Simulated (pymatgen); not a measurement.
# RhN₂ seen with X-rays and with neutrons

RhN₂ (space group Pnnm, No. 58); a = 4.088 Å, b = 4.918 Å and c = 2.835 Å (computed by DFT). The two patterns below are simulations from the same structure, for Mo Kα radiation (0.7107 Å) and neutrons of 1.909 Å (without magnetic scattering). The axis d doesn’t depend on the wavelength, so lines of the same planes stand at the same place.

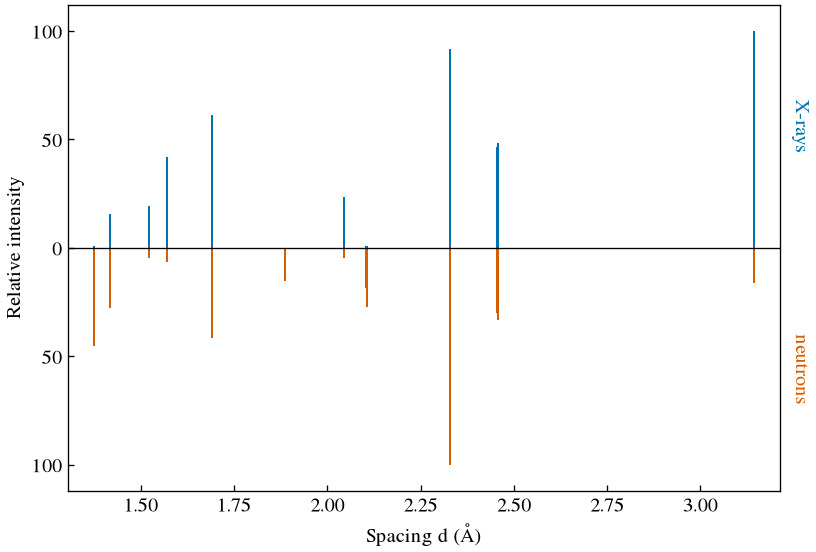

In the range that both cover, (110) (d = 3.143 Å) is the strongest line with X-rays and (101) (d = 2.329 Å) with neutrons. (221) goes from 1 % with X-rays to 45 % with neutrons. (110) goes from 100 % with X-rays to 16 % with neutrons. X-rays scatter from electrons, so Rh with 45 of them outweighs N with 7, and the atoms' scattering falls off towards small d. Neutrons scatter from nuclei, without such a fall-off, and with scattering lengths that have nothing to do with the number of electrons: 5.9 fm for Rh and 9.4 fm for N. The X-ray pattern was computed with the atoms at rest, the neutron pattern with B factors of 1.5 to 1.9 Å². Both patterns are scaled to their strongest line in the range shown; lines under about 0.5 % are missing. The structure is taken as given: this run doesn't tell whether it is the form that the compound takes at room conditions.

Run times and hardware (pymatgen, RhN2), all on 1 thread of Arm Neoverse V2, shared host:

| run | wall time |
| --- | --- |
| X-ray powder pattern | 1.3 s |
| neutron powder pattern | 1.3 s |
